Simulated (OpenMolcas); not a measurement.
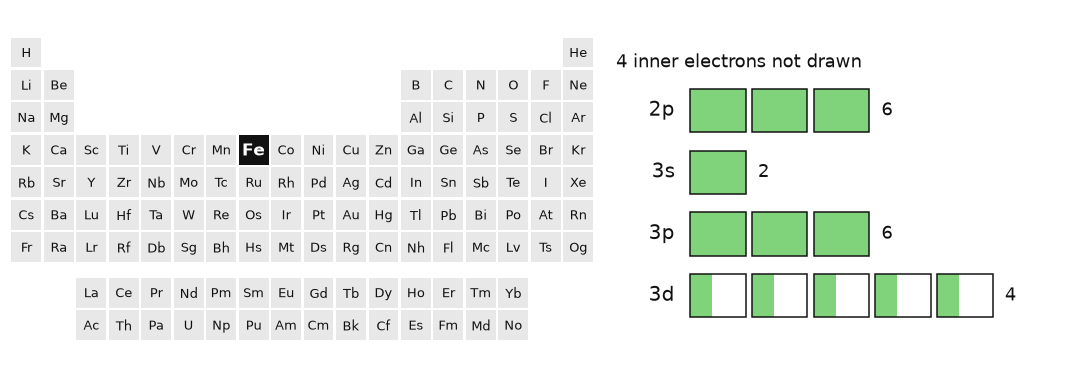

Left, the place of iron in the periodic table; right, the outer shells of the leading configuration of the lowest level: a box for each of the 2l + 1 orbitals, shaded by the share of the shell that is filled, with the electron count at the right.

Multiconfigurational calculation: Fe⁴⁺ (part 1 of 2)

System: Fe⁴⁺, among 6 point charges of −1 e at 2.18 Å, octahedron (Oh), whose field is part of the energies.
Method: state-averaged CASSCF, active space 4 electrons in the shell 3d, basis ANO-RCC-VDZP, DKH2 scalar Hamiltonian, spin-orbit coupling by RASSI with atomic mean-field integrals (OpenMolcas).

## Log (extracts)
```
--- SEWARD ---
Basis set label: FE.ANO-RCC...5S4P2D1F.

      Electronic valence basis set:
      ------------------
      Associated Effective Charge  26.000000 au
      Associated Actual Charge     26.000000 au
      Nuclear Model: Point charge

      Shell  nPrim  nBasis  Cartesian Spherical Contaminant
         s      21       5        X
         p      15       4        X
         d      10       2                 X
         f       6       1                 X
                  Relativistic Douglas-Kroll-Hess integrals:
                    - DKH order of Hamiltonian: 2
                    - DKH order of Properties : 0
                  Atomic mean-field integrals
--- RASSCF ---
Wave function specifications:
      -----------------------------

      Number of closed shell electrons          18
      Number of electrons in active shells       4
      Max number of holes in RAS1 space          0
      Max nr of electrons in RAS3 space          0
      Number of inactive orbitals                9
      Number of active orbitals                  5
      Number of secondary orbitals              20
      Spin quantum number                      2.0
      State symmetry                             1
Orbital specifications:
      -----------------------

      Symmetry species                           1   2
                                                ag  au
      Frozen orbitals                            0   0
      Inactive orbitals                          3   6
      Active orbitals                            5   0
      RAS1 orbitals                              0   0
      RAS2 orbitals                              5   0
      RAS3 orbitals                              0   0
      Secondary orbitals                         7  13
      Deleted orbitals                           0   0
      Number of basis functions                 15  19
      Number of CSFs                             5
      Number of root(s) required                 5
      Iter CI   SX   CI       RASSCF       Energy    max ROT     max BLB   max BLB  Level Ln srch  Step   QN
          iter iter root      energy       change     param      element    value   shift minimum  type update
 Nr of preliminary CI iterations:   1
      Total energies have been shifted. Add                -1000.00 au
        1   1    6    0  -272.73074292    0.00E+00  -2.31E-01*   4  10 2 -6.49E-01*  0.00   0.00    SX    NO
        2   1    5    0  -273.30622678   -5.75E-01*  2.29E-02    5  11 2  2.36E-01*  0.00   0.00    SX    NO
        3   1    4    0  -273.32195342   -1.57E-02* -1.98E-02    6  12 2 -3.53E-02*  0.00   0.00    SX    NO
        4   1    4    0  -273.32355749   -1.60E-03*  8.23E-03    6  12 2  2.17E-02*  0.00   0.00    SX    NO
        5   1    4    0  -273.32386835   -3.11E-04* -2.62E-03    6  12 2 -9.38E-03*  0.00   0.68    QN   YES
        6   1    3    0  -273.32395267   -8.43E-05* -5.10E-05    4  11 1  8.75E-05   0.00   1.02    QN   YES
        7   1    2    0  -273.32395269   -2.27E-08* -6.55E-07    5  11 2  4.76E-06   0.00   1.01    QN   YES
        8   1    2    0  -273.32395269   -1.46E-11   4.45E-08    6  12 2  3.84E-07   0.00   1.10    QN   YES
      Convergence after  8 iterations
        9   1    2    0  -273.32395269    0.00E+00   4.45E-08    3   9 1 -8.02E-09   0.00   1.10    QN   YES
      Natural orbitals and occupation numbers for root  1
      sym 1:   1.000000   1.000000   1.000000   1.000000   0.000000
      Natural orbitals and occupation numbers for root  2
      sym 1:   1.000000   1.000000   0.000000   1.000000   1.000000
      Natural orbitals and occupation numbers for root  3
      sym 1:   0.000000   1.000000   1.000000   1.000000   1.000000
::    RASSCF root number  1 Total energy:  -1273.32587167
::    RASSCF root number  2 Total energy:  -1273.32587167
::    RASSCF root number  3 Total energy:  -1273.32267338
::    RASSCF root number  4 Total energy:  -1273.32267338
::    RASSCF root number  5 Total energy:  -1273.32267338
--- RASSCF ---
Wave function specifications:
      -----------------------------

      Number of closed shell electrons          18
      Number of electrons in active shells       4
      Max number of holes in RAS1 space          0
      Max nr of electrons in RAS3 space          0
      Number of inactive orbitals                9
      Number of active orbitals                  5
      Number of secondary orbitals              20
      Spin quantum number                      1.0
      State symmetry                             1
Orbital specifications:
      -----------------------

      Symmetry species                           1   2
                                                ag  au
      Frozen orbitals                            0   0
      Inactive orbitals                          3   6
      Active orbitals                            5   0
      RAS1 orbitals                              0   0
      RAS2 orbitals                              5   0
      RAS3 orbitals                              0   0
      Secondary orbitals                         7  13
      Deleted orbitals                           0   0
      Number of basis functions                 15  19
      Number of CSFs                            45
      Number of root(s) required                45
      Iter CI   SX   CI       RASSCF       Energy    max ROT     max BLB   max BLB  Level Ln srch  Step   QN
          iter iter root      energy       change     param      element    value   shift minimum  type update
 Nr of preliminary CI iterations:   1
      Total energies have been shifted. Add                -1000.00 au
        1   1    3    0  -273.13727255    0.00E+00   1.37E-02    4  11 1 -1.72E-02*  0.00   0.00    SX    NO
        2   1    4    0  -273.13807862   -8.06E-04* -4.18E-03    6  10 2 -1.35E-02*  0.00   0.00    SX    NO
        3   1    4    0  -273.13817510   -9.65E-05* -2.04E-03    6  10 2  5.01E-03*  0.00   0.00    SX    NO
        4   1    4    0  -273.13819389   -1.88E-05* -9.00E-04    6  10 2 -2.33E-03*  0.00   0.00    SX    NO
        5   1    4    0  -273.13819769   -3.80E-06*  2.79E-04    6  10 2  1.04E-03*  0.00   0.69    QN   YES
        6   1    2    0  -273.13819864   -9.56E-07* -2.67E-07    6  10 2  8.26E-07   0.00   1.00    QN   YES
        7   1    1    0  -273.13819864   -1.82E-12  -1.17E-10    3   9 1  2.37E-08   0.00   1.00    QN   YES
      Convergence after  7 iterations
        8   1    1    0  -273.13819864    2.27E-13  -1.17E-10    3   9 1  2.35E-08   0.00   1.00    QN   YES
      Natural orbitals and occupation numbers for root  1
      sym 1:   1.192256   0.975615   0.407484   0.975317   0.449329
      Natural orbitals and occupation numbers for root  2
      sym 1:   0.975232   1.192184   0.451776   0.975714   0.405094
      Natural orbitals and occupation numbers for root  3
      sym 1:   1.192351   0.975654   0.445588   0.975256   0.411151
::    RASSCF root number  1 Total energy:  -1273.20474745
::    RASSCF root number  2 Total energy:  -1273.20474745
::    RASSCF root number  3 Total energy:  -1273.20474745
::    RASSCF root number  4 Total energy:  -1273.20397727
::    RASSCF root number  5 Total energy:  -1273.20397727
::    RASSCF root number  6 Total energy:  -1273.20189345
::    RASSCF root number  7 Total energy:  -1273.20189345
::    RASSCF root number  8 Total energy:  -1273.20189345
::    RASSCF root number  9 Total energy:  -1273.20118964
::    RASSCF root number 10 Total energy:  -1273.20118964
::    RASSCF root number 11 Total energy:  -1273.20118964
::    RASSCF root number 12 Total energy:  -1273.18909653
::    RASSCF root number 13 Total energy:  -1273.18909653
::    RASSCF root number 14 Total energy:  -1273.18909653
::    RASSCF root number 15 Total energy:  -1273.18599744
::    RASSCF root number 16 Total energy:  -1273.18477675
::    RASSCF root number 17 Total energy:  -1273.18477675
::    RASSCF root number 18 Total energy:  -1273.18477675
::    RASSCF root number 19 Total energy:  -1273.18282313
::    RASSCF root number 20 Total energy:  -1273.18282313
::    RASSCF root number 21 Total energy:  -1273.18282313
::    RASSCF root number 22 Total energy:  -1273.17303322
::    RASSCF root number 23 Total energy:  -1273.17171886
::    RASSCF root number 24 Total energy:  -1273.17171886
::    RASSCF root number 25 Total energy:  -1273.17171886
::    RASSCF root number 26 Total energy:  -1273.17124134
::    RASSCF root number 27 Total energy:  -1273.17124134
::    RASSCF root number 28 Total energy:  -1273.16888520
::    RASSCF root number 29 Total energy:  -1273.16888520
::    RASSCF root number 30 Total energy:  -1273.16888520
--- RASSCF ---
Wave function specifications:
      -----------------------------

      Number of closed shell electrons          18
      Number of electrons in active shells       4
      Max number of holes in RAS1 space          0
      Max nr of electrons in RAS3 space          0
      Number of inactive orbitals                9
      Number of active orbitals                  5
      Number of secondary orbitals              20
      Spin quantum number                      0.0
      State symmetry                             1
Orbital specifications:
      -----------------------

      Symmetry species                           1   2
                                                ag  au
      Frozen orbitals                            0   0
      Inactive orbitals                          3   6
      Active orbitals                            5   0
      RAS1 orbitals                              0   0
      RAS2 orbitals                              5   0
      RAS3 orbitals                              0   0
      Secondary orbitals                         7  13
      Deleted orbitals                           0   0
      Number of basis functions                 15  19
      Number of CSFs                            50
      Number of root(s) required                50
      Iter CI   SX   CI       RASSCF       Energy    max ROT     max BLB   max BLB  Level Ln srch  Step   QN
          iter iter root      energy       change     param      element    value   shift minimum  type update
 Nr of preliminary CI iterations:   1
      Total energies have been shifted. Add                -1000.00 au
        1   1    3    0  -273.04579157    0.00E+00   6.89E-03    4  11 1 -8.70E-03*  0.00   0.00    SX    NO
        2   1    4    0  -273.04600159   -2.10E-04*  2.04E-03    6  10 2 -6.91E-03*  0.00   0.00    SX    NO
        3   1    4    0  -273.04602584   -2.42E-05* -9.95E-04    6  10 2  2.49E-03*  0.00   0.00    SX    NO
        4   1    4    0  -273.04603047   -4.63E-06* -4.34E-04    6  10 2 -1.16E-03*  0.00   0.00    SX    NO
        5   1    3    0  -273.04603138   -9.15E-07*  1.34E-04    6  10 2  5.10E-04*  0.00   0.69    QN   YES
        6   1    2    0  -273.04603161   -2.25E-07* -1.01E-07    1  10 2 -2.13E-07   0.00   1.00    QN   YES
        7   1    1    0  -273.04603161    5.23E-12  -6.29E-11    6   7 2  2.64E-08   0.00   0.01    QN   YES
      Convergence after  7 iterations
        8   1    1    0  -273.04603161   -3.41E-12  -6.29E-11    6   7 2  2.64E-08   0.00   0.01    QN   YES
      Natural orbitals and occupation numbers for root  1
      sym 1:   1.261166   1.029060   0.277449   0.937861   0.494465
      Natural orbitals and occupation numbers for root  2
      sym 1:   0.890892   1.214197   0.494465   1.122998   0.277449
      Natural orbitals and occupation numbers for root  3
      sym 1:   0.158459   1.222853   1.089940   0.908586   0.620162
::    RASSCF root number  1 Total energy:  -1273.14475985
::    RASSCF root number  2 Total energy:  -1273.14475985
::    RASSCF root number  3 Total energy:  -1273.14446639
::    RASSCF root number  4 Total energy:  -1273.14446639
::    RASSCF root number  5 Total energy:  -1273.14446639
::    RASSCF root number  6 Total energy:  -1273.14353335
::    RASSCF root number  7 Total energy:  -1273.14109453
::    RASSCF root number  8 Total energy:  -1273.14109453
::    RASSCF root number  9 Total energy:  -1273.14109453
::    RASSCF root number 10 Total energy:  -1273.14089090
::    RASSCF root number 11 Total energy:  -1273.14089090
::    RASSCF root number 12 Total energy:  -1273.14089090
::    RASSCF root number 13 Total energy:  -1273.14075656
::    RASSCF root number 14 Total energy:  -1273.13475905
::    RASSCF root number 15 Total energy:  -1273.13475905
::    RASSCF root number 16 Total energy:  -1273.13475905
::    RASSCF root number 17 Total energy:  -1273.13159221
::    RASSCF root number 18 Total energy:  -1273.13159221
::    RASSCF root number 19 Total energy:  -1273.13003825
::    RASSCF root number 20 Total energy:  -1273.13003825
::    RASSCF root number 21 Total energy:  -1273.13003825
::    RASSCF root number 22 Total energy:  -1273.12839766
::    RASSCF root number 23 Total energy:  -1273.10032780
::    RASSCF root number 24 Total energy:  -1273.08742990
::    RASSCF root number 25 Total energy:  -1273.08742990
::    RASSCF root number 26 Total energy:  -1273.08351415
::    RASSCF root number 27 Total energy:  -1273.08351415
::    RASSCF root number 28 Total energy:  -1273.08351415
::    RASSCF root number 29 Total energy:  -1273.04793117
::    RASSCF root number 30 Total energy:  -1273.04793117
```

(Continued in part 2.) Outcome of the run: converged.

Timing: the OpenMolcas run behind this took 38 s of wall time on one thread of Intel Xeon Platinum 8259CL (Skylake/Cascade Lake). Launch command: `OMP_NUM_THREADS=1 MOLCAS_MEM=1689 MOLCAS_PROJECT=a pymolcas a.inp > a.log`. The host was shared with other jobs.
